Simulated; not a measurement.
Run report: HfS3, single-point calculation

System: HfS3 (P2₁/m, 8 atoms in the cell).
Method: DFT, PBE, plane waves, PAW, no spin polarisation (unnamed code).

The structure derives from a Materials Project entry. Figures and captions count atoms from 1; the log counts them from 0 in places.

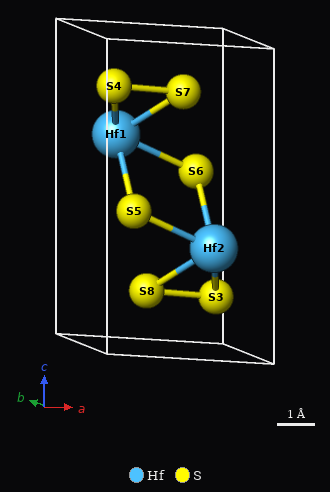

**Figure 1.** The structure (ball-and-stick view of the cell of the calculation, seen slightly off an axis; atoms are numbered from 1 in the order of the input). Near neighbours in the crystal (not all of them lie inside the picture): Hf has 8 S at 2.58 to 2.67 Å; S has 2 Hf at 2.58 to 2.59 Å and 1 S at 2.09 Å; S has 4 Hf at 2.58 to 2.67 Å.

## The input
```yaml
crystal:
  lattice:
    - [5.0288142552, 0.0, 0.0267235397]
    - [0.0, 3.5696176803, 0.0]
    - [-1.1300211569, 0.0, 8.7178626679]
  atoms:
    - { symbol: Hf, position: [0.2837919534, 0.75, 0.658142322] }
    - { symbol: Hf, position: [0.7162080466, 0.25, 0.341857678] }
    - { symbol: S, position: [0.8815529487, 0.75, 0.1617577746] }
    - { symbol: S, position: [0.1184470513, 0.25, 0.8382422254] }
    - { symbol: S, position: [0.2376883105, 0.25, 0.4445454148] }
    - { symbol: S, position: [0.7623116895, 0.75, 0.5554545852] }
    - { symbol: S, position: [0.5337417238, 0.25, 0.8328209168] }
    - { symbol: S, position: [0.4662582762, 0.75, 0.1671790832] }
basis:
  ecutwfc: 420
kpoints:
  mp_grid: { grid: [6, 8, 4] }
hamiltonian:
  xc: pbe
  pseudopotentials: { kind: paw, source: jth }
scf:
  occupations: { method: tetrahedron }
  eigensolver: { kind: davidson }
output:
  forces: true
  eigenvalues: true
  stress: true
```

Run on 2 threads of Arm Neoverse V1, 24 GiB of memory available, shared host.

Command:
```bash
dft run input.yaml --threads 2 --pin off --max-ram 5120MiB --backend cpu --events-out ev --progress --plain --runs-dir out
```

## Output
```
Warning: output.forces, output.stress, relax.cell or npt_langevin: where a Kohn–Sham band that disperses or a degenerate level is filled in part under the method tetrahedron, the forces or the stress that this run publishes need not agree with its energy (scf.occupations.method in the input reference, under Limitations); prefer a smearing scheme for the forces or the stress
Warning: basis.ecutwfc = 420 eV is below the records' recommended 1230 eV, and the density's cutoff is lower with it unless basis.ecutrho_ratio is high enough to keep the records' density cutoff: compare with a run at a higher cutoff
Warning: [file] the checks of this Hf dataset prove no rule for summing its radial tables, as where they were carried onto another mesh than they were made on, and Gregory's rule is taken, under which a leading mesh point left out moves its sums only by what lay on the interval it spanned. That does not make them correct, and they differ from Quantum ESPRESSO's on this file; a re-export a fraction of a mesh step off can move them. hamiltonian.pseudopotentials.radial_quadrature: simpson_from_first_knot sums it by `pw.x`'s rule; on a PAW file no value gives `pw.x`'s numbers. What more to know: hamiltonian.pseudopotentials.radial_quadrature, in the input reference
Warning: [file] the checks of this S dataset prove no rule for summing its radial tables, as where they were carried onto another mesh than they were made on, and Gregory's rule is taken, under which a leading mesh point left out moves its sums only by what lay on the interval it spanned. That does not make them correct, and they differ from Quantum ESPRESSO's on this file; a re-export a fraction of a mesh step off can move them. hamiltonian.pseudopotentials.radial_quadrature: simpson_from_first_knot sums it by `pw.x`'s rule; on a PAW file no value gives `pw.x`'s numbers. What more to know: hamiltonian.pseudopotentials.radial_quadrature, in the input reference
Engine: dft, aarch64-unknown-linux-gnu
Pseudopotentials: kind: paw
Pseudopotential: Hf, paw, valence charge 12, recommended cutoff 1230 eV (normal), Hf.paw
Pseudopotential: S, paw, valence charge 6, recommended cutoff 780 eV (normal), S.paw
Functional definition: PBE
  parameter kappa = 0.804
  parameter beta = 0.06672455060314922
  exchange = pbe_x(kappa = kappa, mu = beta*pi^2/3)
  correlation = pbe_c(beta = beta)
davidson cushion auto → on  (no smearing: the cushion is to keep the highest requested band from converging to the state above it; pin scf.eigensolver.cushion to override)
Crystal: 8 atoms, lattice volume = 156.602 Å³
Basis set: ecut = 420 eV, 3041 PW (Γ), exchange–correlation on 72×48×120 points (8 copies of the dense FFT grid, shifted against one another)
Bands: 38, of which v1, the nominal top of the filled ones, is band 30 counted from 1 (29 counted from 0)
Symmetry: 4 space group operations
Space group: P21/m (ITA 11), of the structure as read, at distance tolerance 5.4e-5 Å
k-points: 70 of 192
Non-local potential: Hf, projectors of the file, l = 0: 2, l = 1: 2, l = 2: 2
Non-local potential: S, projectors of the file, l = 0: 2, l = 1: 2
PAW form: soft (Blöchl's): semilocal exchange-correlation on the pseudo side does not see the compensation charge
PAW one-centre angular grid: Hf, 590 points (default); XC on 96 Gauss nodes
PAW one-centre angular grid: S, 110 points (default); XC on 64 Gauss nodes
Initial density: superposition of atomic densities (chi_scale 0.1, normalization cell, long waves kept (reshape's long-wave potential 0.59 eV rms))
Initial wavefunctions: pseudopotential atomic-orbital guess
Functional: x = pbe(κ = 0.804, μ = 0.2195149727645171), c = pbe(β = 0.06672455060314922)
SCF iter   1: F=—  HF=-24374.997805 eV  |F-HF|=—  |Δ(HF+E_count)|=         —  Δρ=9.33e-2  dr2=7.39e1  ethr=1.00e-1  ⟨swp⟩=3.7  Hψ=10799  notcnv=0
preconditioner: auto → Kerker (q_TF=auto, 2.325 Å⁻¹)  [metal: no gap  n_scr=34 (ndim 8)  ℏωp=19.7 eV  f_vac=0.003]
SCF iter   2: F=—  HF=-24368.156329 eV  |F-HF|=—  |Δ(HF+E_count)|=    6.84e0  Δρ=4.36e-2  dr2=1.28e1  ethr=1.00e-1  ⟨swp⟩=2.7  Hψ=6003  notcnv=0
preconditioner: auto → Resta (q_TF=auto, 2.325 Å⁻¹)  ε∞=5.8  [insulator: Δε(μ)=0.436 eV  Ē_g=8.938 eV  n_scr=34 (ndim 8)  ℏωp=19.7 eV  f_vac=0.004  ε∞_Penn≈5.8]
SCF iter   3: F=—  HF=-24366.030535 eV  |F-HF|=—  |Δ(HF+E_count)|=    2.13e0  Δρ=1.70e-2  dr2=1.92e0  ethr=2.13e-2  ⟨swp⟩=3.3  Hψ=6424  notcnv=0
iter 4 solved again at ethr=1.60e-4 eV; its pass at ethr=3.20e-3 eV (dr2=9.59e-2 eV) is discarded
SCF iter   4: F=—  HF=-24365.746664 eV  |F-HF|=—  |Δ(HF+E_count)|=   2.84e-1  Δρ=7.00e-3  dr2=1.04e-1  ethr=1.60e-4  ⟨swp⟩=3.9  Hψ=14312  notcnv=0  defer=6
SCF iter   5: F=—  HF=-24365.735721 eV  |F-HF|=—  |Δ(HF+E_count)|=   1.09e-2  Δρ=2.62e-3  dr2=1.51e-2  ethr=1.60e-4  ⟨swp⟩=3.6  Hψ=7685  notcnv=0  defer=2
SCF iter   6: F=—  HF=-24365.734625 eV  |F-HF|=—  |Δ(HF+E_count)|=   1.10e-3  Δρ=1.08e-3  dr2=1.78e-3  ethr=2.52e-5  ⟨swp⟩=3.0  Hψ=6996  notcnv=0  defer=1
SCF iter   7: F=—  HF=-24365.735407 eV  |F-HF|=—  |Δ(HF+E_count)|=   7.81e-4  Δρ=5.99e-4  dr2=7.61e-4  ethr=2.96e-6  ⟨swp⟩=4.0  Hψ=8762  notcnv=0
SCF iter   8: F=—  HF=-24365.735244 eV  |F-HF|=—  |Δ(HF+E_count)|=   1.63e-4  Δρ=2.10e-4  dr2=7.56e-5  ethr=1.27e-6  ⟨swp⟩=3.0  Hψ=6306  notcnv=0
SCF iter   9: F=—  HF=-24365.735715 eV  |F-HF|=—  |Δ(HF+E_count)|=   4.72e-4  Δρ=3.25e-5  dr2=1.34e-6  ethr=1.26e-7  ⟨swp⟩=4.0  Hψ=8483  notcnv=0
SCF iter  10: F=—  HF=-24365.735716 eV  |F-HF|=—  |Δ(HF+E_count)|=   6.24e-7  Δρ=1.61e-5  dr2=3.10e-7  ethr=2.24e-9  ⟨swp⟩=4.0  Hψ=8315  notcnv=0  defer=1
SCF iter  11: F=-24365.735716 eV  HF=-24365.735716 eV  |F-HF|=7.97e-10  |Δ(HF+E_count)|=  5.46e-10  Δρ=2.34e-6  dr2=1.29e-8  ethr=5.17e-10  ⟨swp⟩=3.0  Hψ=7335  notcnv=0  defer=1
SCF 1 converged in 11 iterations: F = -24365.735716 eV  dr2 = 1.29e-8
  Residual-converged pass: ⟨swp⟩=4.2  Hψ=9241  notcnv=0  max |occ|·‖R‖ = 6.7e-6 eV (tolerance 6.7e-6 eV)  dr2=1.27e-8  dr2_onsite=9.45e-10  max |Δocc| = 0.0e0
  greatest PAW one-centre occupation: 0.996 electrons in one spin orbital (limit 2), on the Hf atom at site 1 (counted from 0), in its partial waves of l = 0
```

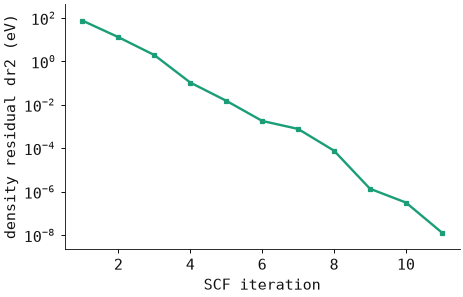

**Figure 2.** Convergence of the self-consistent field: density residual dr2 against the SCF iteration. The residual falls at every step.

```
SCF converged after 11 iterations
Stability not checked: this state was not tested for a lower state beside it, because cold or Methfessel-Paxton smearing, or corrected tetrahedra, fill the levels in a way that the test cannot read (fill_not_monotonic; see scf.lower_state_search)
Free energy (F): -24365.735716 eV
Harris-Foulkes:  -24365.735716 eV  (|F-HF|=7.97e-10)
Internal energy: -24365.735716 eV  (E = F + TS)
E sigma→0 (E₀):  -24365.735716 eV
Fermi energy:    8.602966 eV
--- Per-component energies (eV) ---
  E_band       = -337.223775
  E_kinetic    = 1021.413450
  E_local      = -1279.884874  (includes V_loc(G=0)·N_el)
  E_nonlocal   = -908.618261
  E_hartree    = 931.714595
  E_xc         = -1098.049190
  E_vxc        = -837.473405  (∫ρ·V_xc dr)
  E_paw        = -19781.989766  (= ΣΔE_a)
  E_vpaw       = -196.096906  (= ΣTr[D̂ρ^β])
  E_aug_tail   = 0.007796  (compensation charges beyond the density's cutoff)
  E_ewald      = -3250.329466
  E_smearing   = -0.000000  (= −TS)
  E_closure    = 0.000000  (closes the sum)
  Σ components = -24365.735716   (vs F -24365.735716, Δ=0.00e0)
--- Forces (eV/Å), atoms counted from 1 ---
  atom   1  Hf    -0.00298773     0.00000000     0.01079309
  atom   2  Hf     0.00298773     0.00000000    -0.01079309
  atom   3  S     -0.01676851     0.00000000     0.03047983
  atom   4  S      0.01676851     0.00000000    -0.03047983
  atom   5  S      0.00437030     0.00000000     0.02258139
  atom   6  S     -0.00437030     0.00000000    -0.02258139
  atom   7  S     -0.01118376     0.00000000    -0.02702690
  atom   8  S      0.01118376     0.00000000     0.02702690
  max |Σ_I F_I| component: 6.94e-18 eV/Å
--- Stress (GPa, compression-positive) ---
        3.821361       0.000000       0.018769
        0.000000       3.722264       0.000000
        0.018769       0.000000       3.687521
  P = ⅓ Tr σ = 3.7437 GPa (37.437 kbar)
--- Band table (eV; the first three rows and the last of 70) ---
  k-point 0: bands = ["-53.1523", "-53.1515", "-21.8990", "-21.8667", "-21.7758", "-21.7672", "-21.7091", "-21.6876", "-6.7075", "-6.2715", "-4.2846", "-2.9184", "-1.6054", "-1.5465", "2.4267", "2.8372", "3.6605", "3.8503", "3.9648", "5.0207", "5.2806", "5.9634", "6.4191", "7.4908", "7.9368", "7.9719", "8.1090", "8.2576", "8.4794", "8.5025", "9.6407", "10.3893", "12.3677", "12.4717", "12.8727", "13.0579", "13.1884", "13.1944"]
  k-point 1: bands = ["-53.1523", "-53.1515", "-21.8989", "-21.8669", "-21.7758", "-21.7673", "-21.7090", "-21.6877", "-6.6607", "-6.3371", "-4.2566", "-2.9181", "-1.6069", "-1.5448", "2.4726", "2.8523", "3.1005", "3.8746", "4.5859", "5.0301", "5.2549", "6.0177", "6.4610", "7.2700", "7.7764", "8.1150", "8.1203", "8.2445", "8.4352", "8.4581", "9.6219", "10.4043", "12.3882", "12.4699", "12.8570", "13.0233", "13.0518", "13.2313"]
  k-point 2: bands = ["-53.1524", "-53.1516", "-21.8991", "-21.8671", "-21.7759", "-21.7674", "-21.7090", "-21.6878", "-6.5819", "-6.4341", "-4.2292", "-2.9177", "-1.6084", "-1.5431", "2.6463", "2.6807", "2.8771", "3.8752", "4.9623", "5.0414", "5.2280", "6.1922", "6.5033", "6.8769", "7.7431", "8.1361", "8.1675", "8.2263", "8.3964", "8.4137", "9.6239", "10.3971", "12.4097", "12.4680", "12.8644", "12.9634", "13.0119", "13.2315"]
  k-point 69: bands = ["-53.1476", "-53.1476", "-21.9488", "-21.9488", "-21.8484", "-21.8484", "-21.6856", "-21.6856", "-5.8373", "-5.8373", "-3.1605", "-3.1605", "-2.3412", "-2.3412", "2.9026", "2.9026", "4.5369", "4.5369", "5.0212", "5.0212", "5.3806", "5.3806", "5.7893", "5.7893", "6.4182", "6.4182", "6.9570", "6.9570", "7.4087", "7.4087", "10.0613", "10.0613", "12.2457", "12.2457", "12.6609", "12.6609", "13.1982", "13.1982"]
```

## Summary

```json
{"quantity": "outcome", "value": "converged"}
{"quantity": "space group (tolerance 0.01 Å)", "value": "P2₁/m (11)"}
{"quantity": "electrons treated", "value": "60"}
{"quantity": "free energy", "value": "−24365.7357 eV"}
{"quantity": "Fermi energy", "value": "8.603 eV"}
{"quantity": "gap on the k-point mesh", "value": "1.02 eV"}
{"quantity": "pressure", "value": "3.74 GPa"}
{"quantity": "largest force (length of the vector)", "value": "0.035 eV/Å"}
{"quantity": "wall time", "value": "18 s (CPU time 36 s)"}
{"quantity": "peak memory", "value": "0.52 GiB"}
```

Settings chosen away from the usual ones: scf.occupations.width removed; scf.occupations.method set to tetrahedron (from gaussian); scf.eigensolver.kind set to davidson; hamiltonian.pseudopotentials set to {"kind": "paw", "source": "jth"}. These settings are looser than, or depart from, a standard set-up, so the numbers are not reference values for this system. Notes on the run: the cutoff is below the recommended one. Spin–orbit coupling is left out, which matters for Hf.
